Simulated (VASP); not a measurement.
# Nb2Cu3O8: structure and properties in VASP, part 2 of 6

What structure and properties does LDA give Nb2Cu3O8, and how near are they to the measured ones? The start is a computed cell from the Materials Project.

VASP 6.6.1; LDA, no spin polarisation; plane waves and PAW (Nb_sv, Cu, O).

So far. Step 2 (First try): The fault in the input: ionic step far too long (POTIM = 2.0 and IBRION = 1). Lower POTIM, or use IBRION = 2.

### Step 3. Full relaxation (LDA)

The start need not lie at this functional's minimum. ISIF = 3 frees volume, shape and positions, and EDIFFG sets the threshold on forces and stress at which the search stops.

Contents of INCAR:

```
SYSTEM = Nb2Cu3O8
PREC = Accurate
ENCUT = 520
EDIFF = 1E-06
NELM = 100
ISMEAR = 0
SIGMA = 0.05
LREAL = .FALSE.
ALGO = Normal
GGA = CA
NBANDS = 66
LASPH = .TRUE.
LORBIT = 11
LWAVE = .FALSE.
LCHARG = .FALSE.
KPAR = 8
IBRION = 2
NSW = 60
ISIF = 3
EDIFFG = -0.01
```

Contents of POSCAR:

```
Nb2Cu3O8
1.0
    5.2589878548      0.0000000000      0.0000000000
    2.1890820587      5.0735704992      0.0000000000
    0.8872636750      1.5364418963      5.9555688521
Nb Cu O
2 3 8
Direct
    0.7817840000      0.4579770000      0.3460740000
    0.2182160000      0.5420230000      0.6539260000
    0.0000000000      0.0000000000      0.0000000000
    0.5363110000      0.9331160000      0.7535590000
    0.4636890000      0.0668840000      0.2464410000
    0.7612500000      0.7996060000      0.1071560000
    0.2387500000      0.2003940000      0.8928440000
    0.7372160000      0.2543130000      0.1670830000
    0.2627840000      0.7456870000      0.8329170000
    0.6310410000      0.2625690000      0.6241130000
    0.3689590000      0.7374310000      0.3758870000
    0.8300330000      0.6857730000      0.6011530000
    0.1699670000      0.3142270000      0.3988470000
```

Contents of KPOINTS:

```
Automatic mesh
0
Gamma
5 5 4
0 0 0
```

PAW data sets: Nb_sv, Cu and O (LDA family, release 64).

Command:

```sh
$ mpirun -np 8 vasp_std
```

The program printed:

```text
[banner, memory and clock lines left out]
running    8 mpi-ranks, on    1 nodes
 distrk:  each k-point on    1 cores,    8 groups
 distr:  one band on    1 cores,    1 groups

 POSCAR found type information on POSCAR NbCuO
 POSCAR found :  3 types and      13 ions
 [... a notice as in an earlier step ...]

 LDA part: xc-table for (Slater(with rela. corr.)+CA(PZ))
 , standard interpolation
 POSCAR, INCAR and KPOINTS ok, starting setup
 FFT: planning ... GRIDC
 FFT: planning ... GRID_SOFT
 FFT: planning ... GRID
 WAVECAR not read
 entering main loop
       N       E                     dE             d eps       ncg     rms          rms(c)
[... 25 cycles as in an earlier step ...]
   1 F= -.10340119E+03 E0= -.10339422E+03  d E =-.103401E+03
 curvature:   0.00 expect dE= 0.000E+00 dE for cont linesearch  0.000E+00
 trial: gam= 0.00000 g(F)=  0.951E-01 g(S)=  0.222E+01 ort = 0.000E+00 (trialstep = 0.100E+01)
 search vector abs. value=  0.232E+01
 bond charge predicted
       N       E                     dE             d eps       ncg     rms          rms(c)
DAV:   1    -0.129487569821E+03   -0.26086E+02   -0.64004E+02  9238   0.269E+02    0.481E+01
DAV:   2    -0.120017005730E+03    0.94706E+01   -0.25978E+02 10280   0.236E+02    0.238E+01
DAV:   3    -0.103160548392E+03    0.16856E+02   -0.63186E+01  8798   0.191E+02    0.104E+01
DAV:   4    -0.106878331055E+03   -0.37178E+01   -0.64077E+01 12472   0.967E+01    0.170E+01
DAV:   5    -0.102862958162E+03    0.40154E+01   -0.62937E+00 10752   0.698E+01    0.472E+00
DAV:   6    -0.102818084246E+03    0.44874E-01   -0.16465E+00 12208   0.981E+00    0.414E+00
DAV:   7    -0.103010858780E+03   -0.19277E+00   -0.26094E+00 12440   0.150E+01    0.558E+00
DAV:   8    -0.102968890223E+03    0.41969E-01   -0.33428E+00 11728   0.211E+01    0.455E+00
DAV:   9    -0.102892909727E+03    0.75980E-01   -0.13236E+00 11168   0.113E+01    0.221E+00
DAV:  10    -0.102864889281E+03    0.28020E-01   -0.45951E-01 12648   0.453E+00    0.169E+00
DAV:  11    -0.102862217583E+03    0.26717E-02   -0.29541E-01 11230   0.428E+00    0.154E+00
DAV:  12    -0.102851153898E+03    0.11064E-01   -0.69004E-02 11464   0.183E+00    0.981E-02
DAV:  13    -0.102850996457E+03    0.15744E-03   -0.17712E-02 12268   0.904E-01    0.787E-01
DAV:  14    -0.102849194230E+03    0.18022E-02   -0.11852E-02 11904   0.816E-01    0.149E-01
DAV:  15    -0.102848686748E+03    0.50748E-03   -0.51893E-04 11328   0.287E-01    0.225E-01
DAV:  16    -0.102848553773E+03    0.13298E-03   -0.63479E-04 10952   0.198E-01    0.734E-02
DAV:  17    -0.102848505318E+03    0.48455E-04   -0.15311E-05  8776   0.873E-02    0.653E-02
DAV:  18    -0.102848489355E+03    0.15963E-04   -0.96621E-05  6768   0.943E-02    0.481E-03
DAV:  19    -0.102848486390E+03    0.29659E-05   -0.83813E-06  7112   0.294E-02    0.124E-02
DAV:  20    -0.102848486198E+03    0.19131E-06   -0.24451E-06  4920   0.125E-02
   2 F= -.10284849E+03 E0= -.10284230E+03  d E =0.552704E+00
[... from here on, the cycles between the ionic steps are left out ...]
   3 F= -.10392707E+03 E0= -.10392026E+03  d E =-.525880E+00
   4 F= -.10392739E+03 E0= -.10392059E+03  d E =-.526201E+00
   5 F= -.10399385E+03 E0= -.10398790E+03  d E =-.664587E-01
   6 F= -.10399544E+03 E0= -.10398935E+03  d E =-.680491E-01
   7 F= -.10403462E+03 E0= -.10402875E+03  d E =-.391770E-01
   8 F= -.10403653E+03 E0= -.10403073E+03  d E =-.410869E-01
   9 F= -.10406917E+03 E0= -.10406369E+03  d E =-.326446E-01
  10 F= -.10407333E+03 E0= -.10406804E+03  d E =-.367990E-01
  11 F= -.10409089E+03 E0= -.10408588E+03  d E =-.175619E-01
  12 F= -.10409121E+03 E0= -.10408625E+03  d E =-.178818E-01
  13 F= -.10410192E+03 E0= -.10409697E+03  d E =-.107140E-01
  14 F= -.10410216E+03 E0= -.10409721E+03  d E =-.109577E-01
  15 F= -.10410498E+03 E0= -.10410002E+03  d E =-.281174E-02
  16 F= -.10410538E+03 E0= -.10410043E+03  d E =-.321297E-02
  17 F= -.10410662E+03 E0= -.10410165E+03  d E =-.123909E-02
  18 F= -.10410662E+03 E0= -.10410165E+03  d E =-.124069E-02
  19 F= -.10410750E+03 E0= -.10410253E+03  d E =-.883472E-03
  20 F= -.10410751E+03 E0= -.10410253E+03  d E =-.889897E-03
  21 F= -.10410837E+03 E0= -.10410338E+03  d E =-.858555E-03
  22 F= -.10410854E+03 E0= -.10410356E+03  d E =-.103503E-02
  23 F= -.10410899E+03 E0= -.10410403E+03  d E =-.442831E-03
  24 F= -.10410899E+03 E0= -.10410404E+03  d E =-.442570E-03
  25 F= -.10410939E+03 E0= -.10410444E+03  d E =-.403020E-03
  26 F= -.10410951E+03 E0= -.10410457E+03  d E =-.522191E-03
  27 F= -.10410966E+03 E0= -.10410472E+03  d E =-.150644E-03
  28 F= -.10410966E+03 E0= -.10410473E+03  d E =-.153098E-03
  29 F= -.10410977E+03 E0= -.10410485E+03  d E =-.112021E-03
  30 F= -.10410981E+03 E0= -.10410490E+03  d E =-.145265E-03
  31 F= -.10410989E+03 E0= -.10410500E+03  d E =-.824761E-04
  32 F= -.10410990E+03 E0= -.10410501E+03  d E =-.889742E-04
  33 F= -.10410987E+03 E0= -.10410499E+03  d E =-.629119E-04
  34 F= -.10410989E+03 E0= -.10410501E+03  d E =-.875781E-04
  35 F= -.10410994E+03 E0= -.10410506E+03  d E =-.468024E-04
  36 F= -.10410994E+03 E0= -.10410506E+03  d E =-.496245E-04
 curvature:  -1.33 expect dE=-0.113E-03 dE for cont linesearch -0.619E-06
 trial: gam= 0.41215 g(F)=  0.698E-04 g(S)=  0.146E-04 ort = 0.139E-04 (trialstep = 0.865E+00)
 search vector abs. value=  0.166E-03
 bond charge predicted
       N       E                     dE             d eps       ncg     rms          rms(c)
DAV:   1    -0.104109906023E+03    0.38461E-04   -0.28519E-02  7140   0.870E-01    0.492E-02
DAV:   2    -0.104109999245E+03   -0.93222E-04   -0.13083E-03  9630   0.258E-01    0.321E-02
DAV:   3    -0.104110016748E+03   -0.17503E-04   -0.27369E-04 11648   0.217E-01    0.753E-02
DAV:   4    -0.104109998303E+03    0.18445E-04   -0.34927E-04  8696   0.204E-01    0.340E-02
DAV:   5    -0.104109987965E+03    0.10338E-04   -0.82673E-05  9584   0.956E-02    0.165E-02
DAV:   6    -0.104109985316E+03    0.26490E-05   -0.15391E-05  6334   0.514E-02    0.426E-03
DAV:   7    -0.104109985077E+03    0.23914E-06   -0.23902E-06  4224   0.167E-02
  37 F= -.10410999E+03 E0= -.10410509E+03  d E =-.412575E-04
 trial-energy change:   -0.000041  1 .order   -0.000047   -0.000078   -0.000017
 step:   1.0983(harm=  1.0983)  dis= 0.00105  next Energy=  -104.109993 (dE=-0.495E-04)
 reached required accuracy - stopping structural energy minimisation
```

The job ended after 34 min (8 MPI ranks of Intel Xeon Platinum 8259CL at 2.50GHz (Skylake/Cascade Lake), shared host; peak memory 4.5 GiB).

OUTCAR, selected parts (step 3):

```text
ion  position               nearest neighbor table
   1  0.782  0.458  0.346-   8 1.88  13 1.91  10 2.00   6 2.02  11 2.13  12 2.38
   2  0.218  0.542  0.654-   9 1.88  12 1.91  11 2.00   7 2.02  10 2.13  13 2.38
   3  0.000  0.000  0.000-   6 1.92   7 1.92   8 1.96   9 1.96
   4  0.536  0.933  0.754-  12 1.95   7 1.97  10 2.00   9 2.02
   5  0.464  0.067  0.246-  13 1.95   6 1.97  11 2.00   8 2.02
   6  0.761  0.800  0.107-   3 1.92   5 1.97   1 2.02
   7  0.239  0.200  0.893-   3 1.92   4 1.97   2 2.02
   8  0.737  0.254  0.167-   1 1.88   3 1.96   5 2.02
   9  0.263  0.746  0.833-   2 1.88   3 1.96   4 2.02
  10  0.631  0.263  0.624-   4 2.00   1 2.00   2 2.13
  11  0.369  0.737  0.376-   5 2.00   2 2.00   1 2.13
  12  0.830  0.686  0.601-   2 1.91   4 1.95   1 2.38
  13  0.170  0.314  0.399-   1 1.91   5 1.95   2 2.38

  LATTYP: Found a triclinic cell.
 ALAT       =     5.5256852851
 B/A-ratio  =     2.3732661844
 C/A-ratio  =     0.9517349584
 COS(alpha) =     0.0004910764
 COS(beta)  =     0.3961648096
 COS(gamma) =     0.8182278797

 Subroutine GETGRP returns: Found  2 space group operations
 (whereof  2 operations were pure point group operations)

The static configuration has the point symmetry S_2 .

 Found     51 irreducible k-points:

   k-points           NKPTS =     51   k-points in BZ     NKDIM =     51   number of bands    NBANDS=     66

   dimension x,y,z NGX =    40 NGY =   42 NGZ =   48
   dimension x,y,z NGXF=    80 NGYF=   84 NGZF=   96

   ENCUT  =  520.0 eV  38.22 Ry    6.18 a.u.   9.78 10.27 11.55*2*pi/ulx,y,z

   NELECT =     107.0000    total number of electrons

 k-points in reciprocal lattice and weights: Automatic mesh
   0.00000000  0.00000000  0.00000000       0.010
   0.20000000  0.00000000  0.00000000       0.020
   0.40000000 -0.00000000  0.00000000       0.020
   0.00000000  0.20000000 -0.00000000       0.020
   0.20000000  0.20000000  0.00000000       0.020
   0.40000000  0.20000000  0.00000000       0.020
  -0.40000000  0.20000000 -0.00000000       0.020
  -0.20000000  0.20000000 -0.00000000       0.020
   0.00000000  0.40000000 -0.00000000       0.020
[...]
-0.40000000  0.40000000  0.50000000       0.020
  -0.20000000  0.40000000  0.50000000       0.020

 average (electrostatic) potential at core
       1 -83.8432       2 -83.8432       3 -66.7285       4 -66.0193       5 -66.0193
       6 -70.9343       7 -70.9343       8 -71.0815       9 -71.0815      10 -70.6951
      11 -70.6951      12 -70.9353      13 -70.9353

 E-fermi :   5.4181

 k-point     1 :       0.0000    0.0000    0.0000
  band No.  band energies     occupation
    ...
     50       4.3462      2.00000
     51       4.7715      2.00000
     52       5.0356      2.00000
     53       5.2752      1.99995
     54       5.3680      1.84331
     55       5.5205      0.00375
     56       7.9238      0.00000
     57       8.1792      0.00000
     58       8.4009      0.00000
     59       8.4497      0.00000
    ...

 k-point     2 :       0.2000    0.0000    0.0000
  band No.  band energies     occupation
    ...
     49       4.1397      2.00000
     50       4.3174      2.00000
     51       4.7542      2.00000
     52       4.9309      2.00000
     53       5.1117      2.00000
     54       5.5518      0.00015
     55       5.7673      0.00000
     56       7.9325      0.00000
     57       8.0585      0.00000
     58       8.3193      0.00000
    ...

 k-point     3 :       0.4000   -0.0000    0.0000
  band No.  band energies     occupation
    ...
     49       4.1064      2.00000
     50       4.2419      2.00000
     51       4.7045      2.00000
     52       4.8835      2.00000
     53       5.1819      2.00000
     54       5.6517      0.00000
     55       5.8681      0.00000
     56       7.8041      0.00000
     57       8.0094      0.00000
     58       8.2598      0.00000
    ...

  Total       -0.0223209     -0.0175414     -0.0214928      0.0002445      0.0230298      0.0062315
  in kB       -0.2512463     -0.1974482     -0.2419251      0.0027523      0.2592258      0.0701428
  external PRESSURE =      -0.2302066 kB  Pullay stress =       0.0000000 kB

  energy-cutoff  :      520.00
  volume of cell :      142.34
      direct lattice vectors                 reciprocal lattice vectors
     5.169709716  0.019980069 -0.056110424     0.193706731 -0.085391035 -0.005320787
     2.171737881  4.927524006 -0.016187462    -0.001375526  0.203369488 -0.054316675
     0.814210971  1.498657447  5.590571011     0.001940178 -0.000268182  0.178661929

 POSITION                                       TOTAL-FORCE (eV/Angst)
 -----------------------------------------------------------------------------------
      5.31663      2.82111      1.89823         0.000559     -0.000690      0.001426
      2.83903      3.62505      3.62005        -0.000559      0.000690     -0.001426
      0.81421      1.49866      5.59057         0.000000      0.000000     -0.000000
      5.45051      5.71478      4.20493         0.005206     -0.001495     -0.000458
      2.70515      0.73138      1.31334        -0.005206      0.001495      0.000458
      5.76423      4.10533      0.45157         0.000437     -0.005473      0.003730
      2.39143      2.34083      5.06670        -0.000437      0.005473     -0.003730
      4.49644      1.47201      0.90121        -0.003758      0.000709      0.004629
      3.65922      4.97415      4.61707         0.003758     -0.000709     -0.004629
      4.38820      2.26725      3.53479         0.001566      0.006745     -0.001373
      3.76746      4.17891      1.98348        -0.001566     -0.006745      0.001373
      6.24311      4.28079      3.28995         0.000981     -0.002303     -0.005872
      1.91255      2.16537      2.22833        -0.000981      0.002303      0.005872
 -----------------------------------------------------------------------------------
    total drift:                               -0.000000     -0.000000      0.000000

  FREE ENERGIE OF THE ION-ELECTRON SYSTEM (eV)
  ---------------------------------------------------
  free  energy   TOTEN  =      -104.1099850772 eV

  energy  without entropy=     -104.1002043192  energy(sigma->0) =     -104.10509470

 reached required accuracy - stopping structural energy minimisation

 total charge
# of ion       s       p       d       tot
------------------------------------------
    1        2.219   6.138   2.193  10.550
    2        2.219   6.138   2.193  10.550
    3        0.415   0.489   9.110  10.014
    4        0.356   0.417   9.163   9.936
    5        0.356   0.417   9.163   9.936
    6        1.561   3.441   0.000   5.002
    7        1.561   3.441   0.000   5.002
    8        1.561   3.451   0.000   5.013
    9        1.561   3.451   0.000   5.013
   10        1.559   3.467   0.000   5.026
   11        1.559   3.467   0.000   5.026
   12        1.557   3.471   0.000   5.028
   13        1.557   3.471   0.000   5.028
--------------------------------------------------
tot         18.041  41.259  31.821  91.122

[... 3 further parts left out ...]
```

This run has no spin polarisation, although Cu can carry a moment. Its electron count is odd, so without a moment it is a metal by construction. The k-mesh is coarse for a metal. After so large a change of volume the plane waves of the start cell no longer fit, so the final stress carries a basis-set error. Oxides and halides of Cu are often magnetic insulators, and a metal at this level, without U or exact exchange, may be an artefact. The run keeps the 2 symmetry operations of its start, so it cannot find a distortion of lower symmetry.

Relaxation path (22 of 37):

```
step  energy less that of the first step (eV)  largest force (eV/Å)  pressure (GPa)  volume (Å³)
   1                                   0.0000                0.5512          -14.05       158.91
   3                                  -0.5259                0.7588           -0.77       148.64
   4                                  -0.5262                0.7785           -0.43       148.42
   6                                  -0.5942                0.3450           -0.14       146.63
   8                                  -0.6353                0.3921           -0.44       145.35
  10                                  -0.6721                0.2693            0.51       143.44
  11                                  -0.6897                0.2319           -0.68       143.44
  13                                  -0.7007                0.0896            0.29       142.38
  15                                  -0.7038                0.0531           -0.05       142.53
  16                                  -0.7042                0.1175           -0.15       142.54
  18                                  -0.7054                0.0859            0.17       142.33
  20                                  -0.7063                0.0634           -0.04       142.45
  22                                  -0.7074                0.0551           -0.05       142.51
  23                                  -0.7078                0.0415            0.00       142.47
  25                                  -0.7082                0.0267            0.01       142.45
  27                                  -0.7085                0.0187           -0.10       142.49
  28                                  -0.7085                0.0185           -0.10       142.50
  30                                  -0.7086                0.0212            0.04       142.39
  32                                  -0.7087                0.0163           -0.02       142.38
  34                                  -0.7087                0.0186           -0.02       142.37
  35                                  -0.7088                0.0166            0.02       142.34
  37                                  -0.7088                0.0071           -0.02       142.34
```

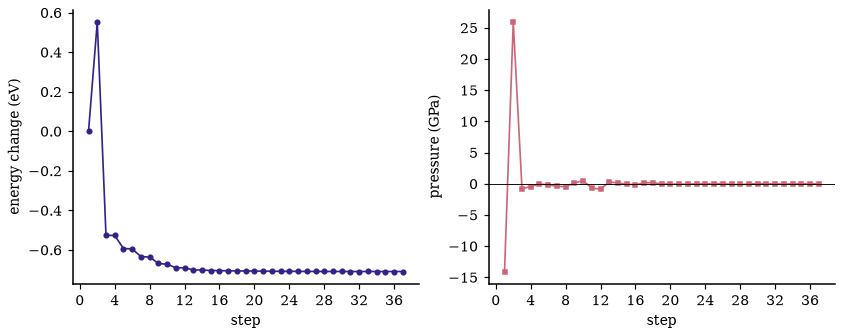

Energy and pressure along the relaxation.

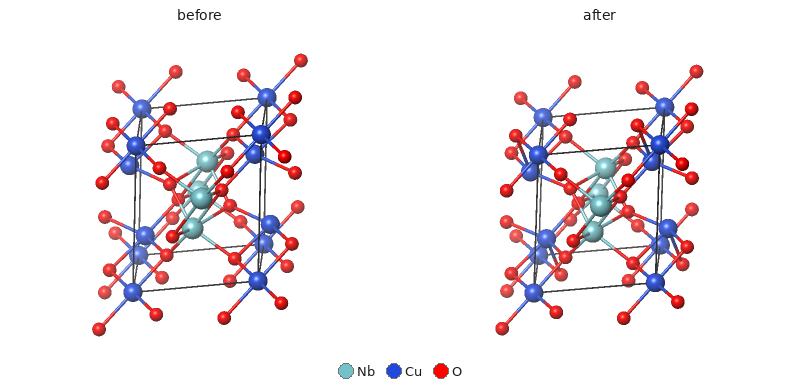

The structure before and after the relaxation, drawn at the same scale.

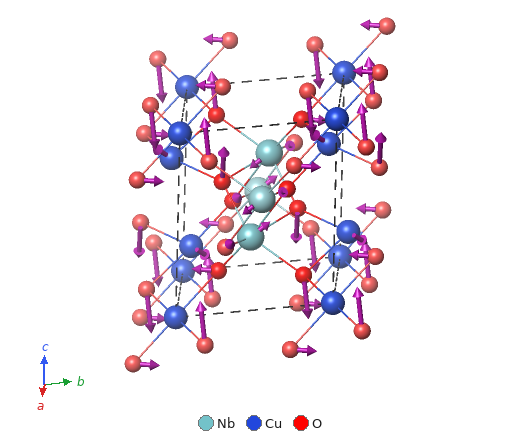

Displacements in the relaxation, exaggerated, measured against the changing cell; the longest in the cell stands for 0.10 Å. Some periodic images of atoms are drawn too.

```
     cell as run  before  after   change
           a (Å)   5.259  5.170   -1.7 %
           b (Å)   5.526  5.385   -2.5 %
           c (Å)   6.214  5.845   -5.9 %
           α (°)   73.53  73.27   -0.4 %
           β (°)   81.79  82.54   +0.9 %
           γ (°)   66.66  65.99   -1.0 %
volume (Å³/atom)   12.22  10.95  -10.4 %
```

The atoms that moved most (Å, as changes of fractional coordinates times the final cell):

```
atom      dx      dy      dz  length
 O11  -0.048  -0.025  -0.085   0.101
 O10   0.048   0.025   0.085   0.101
  O6   0.005  -0.011  -0.092   0.093
  O7  -0.005   0.011   0.092   0.093
 Cu4   0.038  -0.023   0.037   0.058
 Cu5  -0.038   0.023  -0.037   0.058
  O8  -0.003  -0.046   0.013   0.048
  O9   0.003   0.046  -0.013   0.048
```

The relaxed structure:

```xyz
13
Lattice="5.1697 0.0200 -0.0561 2.1717 4.9275 -0.0162 0.8142 1.4987 5.5906" Properties=species:S:1:pos:R:3 pbc="T T T"
Nb    5.3166    2.8211    1.8982
Nb    2.8390    3.6251    3.6200
Cu    0.0000    0.0000    0.0000
Cu    5.4505    5.7148    4.2049
Cu    2.7051    0.7314    1.3133
O     5.7642    4.1053    0.4516
O     2.3914    2.3408    5.0667
O     4.4964    1.4720    0.9012
O     3.6592    4.9742    4.6171
O     4.3882    2.2672    3.5348
O     3.7675    4.1789    1.9835
O     6.2431    4.2808    3.2899
O     1.9126    2.1654    2.2283
```

This step gave:

```
electrons                       : 107
bands                           : 66
irreducible k-points            : 51
symmetry operations             : 2
free energy (TOTEN)             : -104.1100 eV
energy at zero smearing         : -104.1051 eV
Fermi energy                    : 5.418 eV
pressure                        : -0.02302 GPa
metallic                        : yes
SCF cycles over all ionic steps : 368
```

It ends with a largest force of 0.007 eV/Å and a pressure of -0.02 GPa.

[end of part 2 of 6]

[Lines on the potential files, build, host, timing and source positions are cut from VASP's logs without a mark.]

[Logs are printed without paths, hosts, clocks, repeated set-up lines and the standing remarks that a program may print on its own settings, such as how far it seeks lower states.]

[Hosts, paths, dates, database ids (printed as entryN), source tags and the programs' standing remarks are cut or masked in the printed files.]

[A measured line is paired with the nearest computed mode of its activity, which favours agreement.]

[In band tables of VASP the shares of atoms and orbitals are scaled to a sum of 1 inside the atoms' spheres.]
